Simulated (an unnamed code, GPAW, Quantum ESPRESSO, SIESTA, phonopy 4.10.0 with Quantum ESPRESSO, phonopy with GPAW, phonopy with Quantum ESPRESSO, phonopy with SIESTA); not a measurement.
**KBr (Fm-3m): bases and programs for finite displacements**

How far do programs and bases agree on the phonons of KBr (Fm-3m)?

Calculated with Quantum ESPRESSO 7.5; DFT LDA, scalar-relativistic, plane waves, PseudoDojo norm-conserving pseudopotentials (first level).

## (1) Starting point

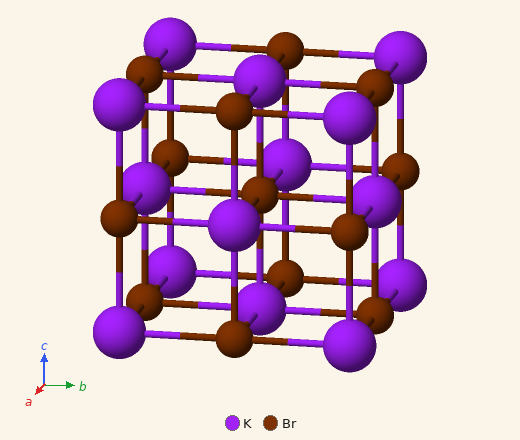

Start, viewed slightly off an axis; potassium purple, bromine brown. This picture shows the conventional cell, with its axes. Some periodic images of atoms are drawn too.

## (2) A first look

A cheap run with smearing and empty bands tells whether the crystal has a gap, which sets the smearing width and the k meshes later on.

This step: DFT LDA, scalar-relativistic, plane waves, PAW; PAW set soft_1 (unnamed code).

input.yaml

```yaml
crystal:
  lattice:
    - [-3.3, 0.0, 3.3]
    - [0.0, 3.3, 3.3]
    - [-3.3, 3.3, 0.0]
  atoms:
    - { symbol: K, position: [0.0, 0.0, 0.0] }
    - { symbol: Br, position: [0.5, 0.5, 0.5] }
kpoints:
  mp_grid: { grid: [6, 6, 6] }
hamiltonian:
  xc: lda
  pseudopotentials: { kind: paw, paw: { folder: soft_1 }, xc_functional: pbe }
scf:
  occupations: { method: gaussian, width: 0.1 }
output:
  forces: true
  stress: true
  eigenvalues: true
```

Launch:

```
$ dft run input.yaml --threads 4 --pin off --max-ram 9216MiB --backend cpu --events-out ev --progress --plain --runs-dir out
```

Numbers of over 12 decimals in the logs are rounded to 6 here.

Output:

```text
Engine: dft, aarch64-unknown-linux-gnu
Pseudopotentials: kind: paw
Pseudopotential: K, paw, valence charge 9, recommended cutoff 420 eV (normal), soft_1/K.paw
Pseudopotential: Br, paw, valence charge 7, recommended cutoff 420 eV (normal), soft_1/Br.paw
Functional definition: SPW92
  exchange = slater_x
  correlation = pw_c
Crystal: 2 atoms, lattice volume = 71.874 Å³
Basis set: ecut = 420 eV, 1411 PW (Γ)
Bands: 12, of which v1, the nominal top of the filled ones, is band 8 counted from 1 (7 counted from 0)
Symmetry: 48 space group operations
Space group: Fm-3m (ITA 225), of the structure as read, at distance tolerance 4.2e-5 Å
k-points: 16 of 216
Non-local potential: K, projectors of the file, l = 0: 3, l = 1: 2, l = 2: 2
Non-local potential: Br, projectors of the file, l = 0: 2, l = 1: 2, l = 2: 2
PAW form: soft (Blöchl's): semilocal exchange-correlation on the pseudo side does not see the compensation charge
[...]
E_ewald      = -799.985846
  E_core_change = 0.464011  (= ΣΔE_core)
  E_smearing   = -0.000000  (= −TS)
  E_closure    = -0.000000  (closes the sum)
  Σ components = -4193.608965   (vs F -4193.608965, Δ=0.00e0)
--- Forces (eV/Å), atoms counted from 1 ---
  atom   1  K      0.00000000     0.00000000     0.00000000
  atom   2  Br    -0.00000000    -0.00000000     0.00000000
  max |Σ_I F_I| component: 7.56e-31 eV/Å
--- Stress (GPa, compression-positive) ---
       -1.641743       0.000000       0.000000
        0.000000      -1.641743      -0.000000
       -0.000000      -0.000000      -1.641743
  P = ⅓ Tr σ = -1.6417 GPa (-16.417 kbar)
--- Band table (eV; the first three rows and the last of 16) ---
  k-point 0: bands = [... 4 lower, -10.3385, 0.7949, 0.7949, 0.7949, 4.8256, 8.1522, 8.1522, 8.1522]
  k-point 1: bands = [... 4 lower, -10.2792, 0.3986, 0.7013, 0.7013, 5.5067, 7.9904, 8.4785, 8.4785]
  k-point 2: bands = [... 4 lower, -10.1694, -0.2043, 0.5263, 0.5263, 6.6371, 8.2191, 9.3483, 9.3483]
  k-point 15: bands = [... 4 lower, -10.2850, 0.0518, 0.2926, 0.3238, 7.1002, 8.3986, 8.7889, 9.7746]
[key lines of the parts left out:]
SCF converged after 7 iterations
Free energy (F): -4193.608965 eV
Fermi energy:    2.811633 eV
```

The job ended after 1.8 s (4 threads of Arm Neoverse V1, shared host; peak memory 0.34 GiB; 2 s of CPU time).

Worked out from the results:

```yaml
pressure: -1.642 GPa
gap_on_the_k_mesh: 4.031 eV
volume_per_atom: 35.94 Å³
```

A gap of 4.0 eV opens on this mesh, so the crystal is taken as an insulator; the start stands at -1.6 GPa.

## (3) Relaxing the cell, Quantum ESPRESSO LDA

A level has its own equilibrium cell, which is sought here; levels that aren't relaxed below take the first one's cell. Plane waves with PseudoDojo NC potentials: the basis doesn't move with the atoms and converges with the cutoff.

This step: DFT LDA, scalar-relativistic, plane waves, PseudoDojo norm-conserving pseudopotentials (Quantum ESPRESSO 7.5).

relax.py

```python
import os
import numpy as np
from ase.io import read, write
from ase.calculators.espresso import Espresso, EspressoProfile
from ase.constraints import FixSymmetry
from ase.optimize import BFGS
from ase.filters import FrechetCellFilter

def calculator(label):
    return Espresso(profile=EspressoProfile(command='mpirun -n 4 pw.x -nk 4', pseudo_dir=os.path.abspath('pseudo')), directory=label,
                    pseudopotentials={'K': 'K.upf', 'Br': 'Br.upf'}, kpts=(6, 6, 6),
                    input_data=dict(ecutwfc=75.0, ecutrho=300.0, occupations='smearing', smearing='gaussian', degauss=0.002, conv_thr=1e-10,
                                    mixing_beta=0.7, electron_maxstep=200, tprnfor=True, tstress=True))

atoms = read('POSCAR')
atoms.set_constraint(FixSymmetry(atoms, symprec=1e-3))
atoms.calc = calculator('relax')
opt = BFGS(FrechetCellFilter(atoms), trajectory='relax.traj')
if not opt.run(fmax=0.002, steps=80):
    raise RuntimeError('relaxation not converged')
print('cell', atoms.cell.cellpar().round(4), 'volume per atom', round(atoms.get_volume() / len(atoms), 4))
```

POSCAR

```
K  Br
 1.0000000000000000
    -3.2999999999999998    0.0000000000000000    3.2999999999999998
     0.0000000000000000    3.2999999999999998    3.2999999999999998
    -3.2999999999999998    3.2999999999999998    0.0000000000000000
 K   Br 
   1   1
Direct
 -0.0000000000000000  0.0000000000000000 -0.0000000000000000
  0.5000000000000000  0.5000000000000000  0.5000000000000000
```

Launch:

```
$ python relax.py
```

Output:

```text
[clock times left out]
Step          Energy          fmax
BFGS:    0    -1247.146479        0.371698
BFGS:    1    -1247.152206        0.347898
BFGS:    2    -1247.186824        0.075201
BFGS:    3    -1247.188142        0.011482
BFGS:    4    -1247.188172        0.000297
cell [ 4.5042  4.5042  4.5042 60.     60.     60.    ] volume per atom 32.3084
```

The steps of the relaxation:

```tsv
step	energy less that of the first step (eV)	volume (Å³)
1	0.0000	71.87
2	-0.0057	71.30
3	-0.0403	63.47
4	-0.0417	64.79
5	-0.0417	64.62
```

```tsv
conventional cell, symmetrised	before	after	change
a (Å)	6.600	6.370	-3.5 %
b (Å)	6.600	6.370	-3.5 %
c (Å)	6.600	6.370	-3.5 %
volume (Å³/atom)	35.94	32.31	-10.1 %
```

The relaxed structure:

```cif
data_structure
_symmetry_space_group_name_H-M 'P 1'
_symmetry_Int_Tables_number 1
_cell_length_a 4.5042
_cell_length_b 4.5042
_cell_length_c 4.5042
_cell_angle_alpha 60.000
_cell_angle_beta 60.000
_cell_angle_gamma 60.000
_cell_volume 64.62
loop_
_atom_site_label
_atom_site_type_symbol
_atom_site_fract_x
_atom_site_fract_y
_atom_site_fract_z
_atom_site_occupancy
K1 K 0.00000 0.00000 0.00000 1
Br2 Br 0.50000 0.50000 0.50000 1
```

Worked out from the results:

```yaml
volume_per_atom: 32.31 Å³
```

The cutoff is raised for this step, since the stress converges more slowly than the forces and a low one would shrink the cell.

## (4) Displaced cells, Quantum ESPRESSO LDA (own cell)

Moving one atom of a 2×2×2 supercell by 0.01 Å and reading all forces gives a row of force constants; symmetry keeps the number of cells small.

forces.py

```python
import os
import numpy as np
from ase.io import read, write
from ase.calculators.espresso import Espresso, EspressoProfile
from glob import glob

def calculator(label):
    return Espresso(profile=EspressoProfile(command='mpirun -n 4 pw.x -nk 4', pseudo_dir=os.path.abspath('pseudo')), directory=label,
                    pseudopotentials={'K': 'K.upf', 'Br': 'Br.upf'}, kpts=(3, 3, 3),
                    input_data=dict(ecutwfc=64.0, ecutrho=256.0, occupations='smearing', smearing='gaussian', degauss=0.002, conv_thr=1e-10,
                                    mixing_beta=0.7, electron_maxstep=200, tprnfor=True, tstress=False))

forces = []
for name in sorted(glob('POSCAR-*')):
    atoms = read(name, format='vasp')
    atoms.calc = calculator(name.replace('POSCAR', 'disp'))
    forces.append(atoms.get_forces())
    print(name, 'energy', round(atoms.get_potential_energy(), 6), 'eV  largest force', round(float(abs(forces[-1]).max()), 5), 'eV/A', flush=True)
np.save('forces.npy', np.array(forces))
```

POSCAR

```
K  Br
 1.0000000000000000
    -3.1849701000000001    0.0000000000000000    3.1849701000000001
     0.0000000000000000    3.1849701000000001    3.1849701000000001
    -3.1849701000000001    3.1849701000000006    0.0000000000000000
 K   Br 
   1   1
Direct
 -0.0000000000000000  0.0000000000000000 -0.0000000000000000
  0.5000000000000000  0.4999999999999999  0.5000000000000000
```

displace.py

```python
import phonopy
from phonopy.interface.calculator import read_crystal_structure, write_supercells_with_displacements

cell, info = read_crystal_structure('POSCAR', interface_mode='vasp')
ph = phonopy.Phonopy(cell, supercell_matrix=[2, 2, 2], primitive_matrix='P')
ph.generate_displacements(distance=0.01)
write_supercells_with_displacements('vasp', ph.supercell, ph.supercells_with_displacements)
ph.save('phonopy_disp.yaml')
print(len(ph.supercells_with_displacements), 'displaced supercells of', len(ph.supercell), 'atoms')
```

Launch:

```
$ python displace.py
$ python forces.py
```

Output:

```text
POSCAR-001 energy -9977.489665 eV  largest force 0.01517 eV/A
POSCAR-002 energy -9977.48967 eV  largest force 0.01448 eV/A
```

Hardware: 4 MPI ranks.

The largest force component is 0.015 eV/Å.

## (5) Force constants by phonopy, Quantum ESPRESSO LDA (own cell)

Forces over shifts give the constants, symmetry fills in the rest, and the drift of the forces is removed so that the acoustic modes vanish at Γ. Only wavevectors that fit the supercell are exact.

phonons.py

```python
import numpy as np
import phonopy

ph = phonopy.load('phonopy_disp.yaml', produce_fc=False, is_nac=False)
f = np.load('forces.npy')
ph.forces = f - f.mean(axis=1, keepdims=True)
ph.produce_force_constants()
ph.symmetrize_force_constants()
ph.run_mesh([2, 2, 2], is_gamma_center=True)
for q, w, x in zip(ph.mesh.qpoints, ph.mesh.weights, ph.mesh.frequencies):
    print('q', np.round(q, 4), 'weight', w, 'THz', np.round(x, 3))
ph.run_mesh([15, 15, 15], is_gamma_center=True)
ph.run_thermal_properties(temperatures=[100, 300], cutoff_frequency=0.05)
for t, F, S, C in zip(*ph.thermal_properties.thermal_properties):
    print(f'T {t:.0f} K  F {F:.3f} kJ/mol  S {S:.3f} J/K/mol  Cv {C:.3f} J/K/mol')
```

Launch:

```
$ python phonons.py
```

Output:

```text
q [0. 0. 0.] weight 1 THz [-0.    -0.    -0.     3.899  3.899  3.899]
q [-0.5  0.   0. ] weight 4 THz [2.379 2.379 2.918 3.309 3.309 4.638]
q [-0.5 -0.5  0. ] weight 3 THz [1.182 1.182 2.101 4.038 4.038 4.243]
T 100 K  F 1.790 kJ/mol  S 40.939 J/K/mol  Cv 41.763 J/K/mol
T 300 K  F -12.290 kJ/mol  S 91.887 J/K/mol  Cv 48.851 J/K/mol
```

Numbers from this step:

```
share of modes beyond 3i cm⁻¹ on the dense interpolated mesh       : 0
mean frequency                                                     : 98.3 cm⁻¹
Debye temperature (second moment)                                  : 194 K
logarithmic mean frequency                                         : 90.8 cm⁻¹
lowest frequency on the path                                       : 0 cm⁻¹
highest optical zone-centre mode (no LO-TO term)                   : 130.1 cm⁻¹
lowest optical zone-centre mode                                    : 130.1 cm⁻¹
lowest mode on the q mesh (acoustic ones at the zone centre apart) : 39.42 cm⁻¹
zero-point energy per atom                                         : 18.28 meV
heat capacity at 300 K                                             : 24.43 J/(mol atoms K)
vibrational entropy at 300 K                                       : 45.96 J/(mol atoms K)
```

No LO-TO term; unit eigenvectors of the mass-weighted matrix. Modes at Γ, with each element's share of the kinetic energy:

```tsv
mode	frequency (cm⁻¹)	symmetry	K %	Br %
1	0.0	T1u	33	67
2	0.0	T1u	33	67
3	0.0	T1u	33	67
4	130.1	T1u	67	33
5	130.1	T1u	67	33
6	130.1	T1u	67	33
```

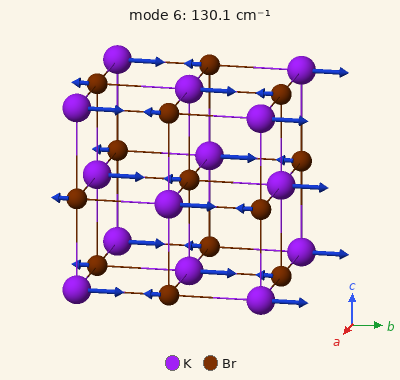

Displacement patterns of mode 6 at Γ; arrows are exaggerated. Some periodic images of atoms are drawn too.

Frequencies (cm⁻¹) at each irreducible wavevector; negative means imaginary. Frequencies by wavevector:

```tsv
q (fractions)	star	mode 1	mode 2	mode 3	mode 4	mode 5	mode 6
0 0 0	1	0	0	0	130.1	130.1	130.1
-0.5 0 0	4	79.36	79.36	97.33	110.4	110.4	154.7
-0.5 -0.5 0	3	39.42	39.42	70.09	134.7	134.7	141.5
```

Phonopy, no LO-TO term. The phonon branches at the labelled points (cm⁻¹):

```tsv
point	branch 1	branch 2	branch 3	branch 4	branch 5	branch 6
Γ	0	0	0	130	130	130
X	39	39	70	135	135	142
U	58	66	71	124	137	142
jump to K	58	66	71	124	137	142
Γ	0	0	0	130	130	130
L	79	79	97	110	110	155
W	60	60	82	119	140	140
X	39	39	70	135	135	142
```

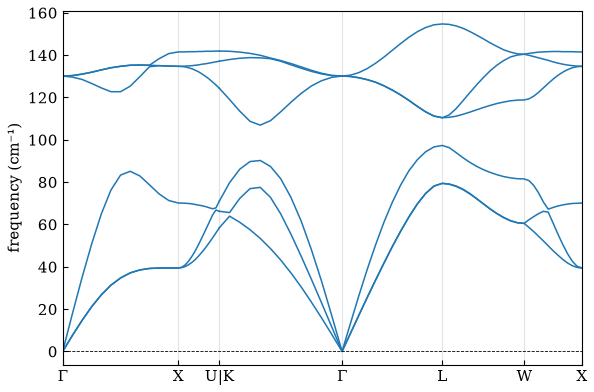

Phonon branches along the path.

Phonopy on the run's constants, 15x15x15 mesh, Gaussian sigma 2.0 cm-1. The phonon density of states by wavenumber; read off at these points; values in 1/cm⁻¹/cell:

```tsv
wavenumber (cm⁻¹)	Br	K
-10.0	0	0
0.0	1.2e-4	5.9e-5
10.0	4.4e-4	2.2e-4
20.0	0.00190	8.8e-4
30.0	0.00472	0.00207
40.0	0.0195	0.00786
50.0	0.0300	0.0108
60.0	0.0436	0.0131
70.0	0.0582	0.0118
75.6	0.0666	0.00758
80.0	0.0501	0.00462
83.5	0.0565	0.00476
90.0	0.0273	0.00213
100.0	2.1e-4	1.0e-5
110.0	0.00254	0.0265
120.0	0.0112	0.0547
130.0	0.0184	0.0559
135.3	0.0261	0.0869
136.4	0.0247	0.0878
140.0	0.0188	0.0841
150.0	0.00152	0.0262
160.0	0	3.9e-5
```

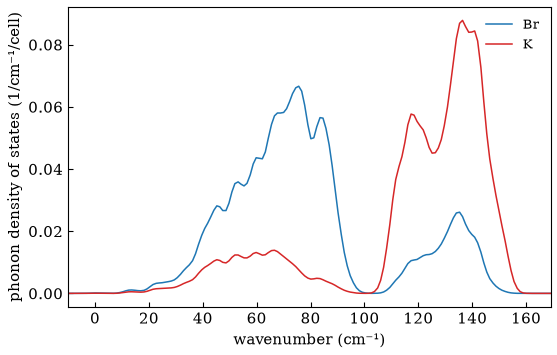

Phonon density of states, plotted against wavenumber.

Harmonic thermodynamic functions per atom, summed by phonopy over a mesh off the zone centre; melting is ignored. Thermodynamic functions:

```tsv
T (K)	F_vib (meV/atom)	S (J/mol-atom/K)	C_V (J/mol-atom/K)
0	18.28	0	0
50	16.86	8.261	13.61
100	9.27	20.48	20.89
200	-20.85	36.17	23.81
300	-63.73	45.96	24.43
400	-115.2	53.02	24.65
500	-173.1	58.54	24.76
600	-236.2	63.06	24.81
700	-303.6	66.88	24.85
800	-374.7	70.2	24.87
900	-449	73.13	24.89
1000	-526.2	75.76	24.9
```

The lowest mode on the 2×2×2 mesh, acoustic ones at Γ apart, lies at 39 cm⁻¹.

## (6) Relaxing the cell, SIESTA LDA DZ

A level has its own equilibrium cell, which is sought here; levels that aren't relaxed below take the first one's cell. Strictly confined atomic orbitals (DZ) keep the basis small; forces then carry an error of the basis and a ripple from the real-space grid.

This step: DFT LDA, numerical atomic orbitals (DZ), PseudoDojo norm-conserving pseudopotentials converted to PSML (SIESTA 5.4.2).

relax.py

```python
import os
import numpy as np
from ase.io import read, write
from ase.units import Rydberg
from ase.calculators.siesta import Siesta
from ase.calculators.siesta.parameters import Species
from ase.constraints import FixSymmetry
from ase.optimize import BFGS
from ase.filters import FrechetCellFilter

def calculator(label):
    return Siesta(label='siesta', directory=label, command='mpirun -n 4 siesta < PREFIX.fdf > PREFIX.out', xc='PW92', basis_set='DZ',
                  energy_shift=0.002 * Rydberg, mesh_cutoff=800 * Rydberg, spin='non-polarized', pseudo_path=os.path.abspath('pseudo'), symlink_pseudos=True,
                  species=[Species(symbol=e, basis_set='DZ', pseudopotential=e + '.psml') for e in ['K', 'Br']],
                  fdf_arguments={'kgrid.MonkhorstPack': ['6 0 0 0.0', '0 6 0 0.0', '0 0 6 0.0'], 'SCF.DM.Tolerance': 1e-6, 'MaxSCFIterations': 200, 'SCF.MustConverge': True,
                                 'ElectronicTemperature': '0.01 eV', 'SCF.Mixer.Weight': 0.2, 'SCF.Mixer.History': 8, 'Diag.ParallelOverK': True,
                                 'Grid.CellSampling': ['0.5 0.5 0.0', '0.5 0.0 0.5', '0.0 0.5 0.5']})

atoms = read('POSCAR')
atoms.set_constraint(FixSymmetry(atoms, symprec=1e-3))
atoms.calc = calculator('relax')
opt = BFGS(FrechetCellFilter(atoms), trajectory='relax.traj')
if not opt.run(fmax=0.002, steps=80):
    raise RuntimeError('relaxation not converged')
print('cell', atoms.cell.cellpar().round(4), 'volume per atom', round(atoms.get_volume() / len(atoms), 4))
```

POSCAR is that of step 4.

Launch:

```
$ python relax.py
```

Output:

```text
[clock times left out]
Step          Energy          fmax
BFGS:    0    -1246.574645        0.202349
BFGS:    1    -1246.576293        0.179155
BFGS:    2    -1246.582484        0.009661
BFGS:    3    -1246.582502        0.000543
cell [ 4.5643  4.5643  4.5643 60.     60.     60.    ] volume per atom 33.6182
```

Step by step:

```tsv
step	energy less that of the first step (eV)	volume (Å³)
1	0.0000	64.62
2	-0.0016	64.90
3	-0.0078	67.11
4	-0.0079	67.24
```

```tsv
conventional cell, symmetrised	before	after	change
a (Å)	6.370	6.455	+1.3 %
b (Å)	6.370	6.455	+1.3 %
c (Å)	6.370	6.455	+1.3 %
volume (Å³/atom)	32.31	33.62	+4.1 %
```

The relaxed structure:

```
CELL_PARAMETERS angstrom
-3.22744 0.00000 3.22744
0.00000 3.22744 3.22744
-3.22744 3.22744 0.00000
ATOMIC_POSITIONS crystal
K 0.00000 0.00000 0.00000
Br 0.50000 0.50000 0.50000
```

Numbers from this step:

```
volume per atom : 33.62 Å³
```

Its volume is 4.1 % above that of the first level, more than one functional should allow: the basis or the potentials of one of the two are at fault.

## (7) Displaced cells, SIESTA LDA DZ (own cell)

forces.py

```python
import os
import numpy as np
from ase.io import read, write
from ase.units import Rydberg
from ase.calculators.siesta import Siesta
from ase.calculators.siesta.parameters import Species
from glob import glob

def calculator(label):
    return Siesta(label='siesta', directory=label, command='mpirun -n 4 siesta < PREFIX.fdf > PREFIX.out', xc='PW92', basis_set='DZ',
                  energy_shift=0.002 * Rydberg, mesh_cutoff=800 * Rydberg, spin='non-polarized', pseudo_path=os.path.abspath('pseudo'), symlink_pseudos=True,
                  species=[Species(symbol=e, basis_set='DZ', pseudopotential=e + '.psml') for e in ['K', 'Br']],
                  fdf_arguments={'kgrid.MonkhorstPack': ['3 0 0 0.0', '0 3 0 0.0', '0 0 3 0.0'], 'SCF.DM.Tolerance': 1e-6, 'MaxSCFIterations': 200, 'SCF.MustConverge': True,
                                 'ElectronicTemperature': '0.01 eV', 'SCF.Mixer.Weight': 0.2, 'SCF.Mixer.History': 8, 'Diag.ParallelOverK': True,
                                 'Grid.CellSampling': ['0.5 0.5 0.0', '0.5 0.0 0.5', '0.0 0.5 0.5']})

forces = []
for name in sorted(glob('POSCAR-*')):
    atoms = read(name, format='vasp')
    atoms.calc = calculator(name.replace('POSCAR', 'disp'))
    forces.append(atoms.get_forces())
    print(name, 'energy', round(atoms.get_potential_energy(), 6), 'eV  largest force', round(float(abs(forces[-1]).max()), 5), 'eV/A', flush=True)
np.save('forces.npy', np.array(forces))
```

POSCAR

```
K  Br
 1.0000000000000000
    -3.2274391999999983    0.0000000000000000    3.2274391999999983
     0.0000000000000000    3.2274391999999987    3.2274391999999983
    -3.2274391999999983    3.2274391999999983    0.0000000000000000
 K   Br 
   1   1
Direct
 -0.0000000000000000  0.0000000000000000 -0.0000000000000000
  0.5000000000000000  0.4999999999999999  0.4999999999999999
```

displace.py is that of step 4.

Launch:

```
$ python displace.py
$ python forces.py
```

Output:

```text
POSCAR-001 energy -9972.659877 eV  largest force 0.01932 eV/A
POSCAR-002 energy -9972.65989 eV  largest force 0.01737 eV/A
```

Worked out from the results:

```
net force left over, by displaced cell : 2.00e-5, 5.00e-5 eV/Å
```

The largest force components lie between 0.017 and 0.019 eV/Å.

[end of part 1 of 2]

[Host names and launcher messages were left out of these logs when they were recorded.]

[Logs are printed without paths, hosts, clocks, repeated set-up lines and the standing remarks that a program may print on its own settings, such as how far it seeks lower states.]

[Hosts, paths, dates, database ids (printed as entryN), source tags and the programs' standing remarks are cut or masked in the printed files.]
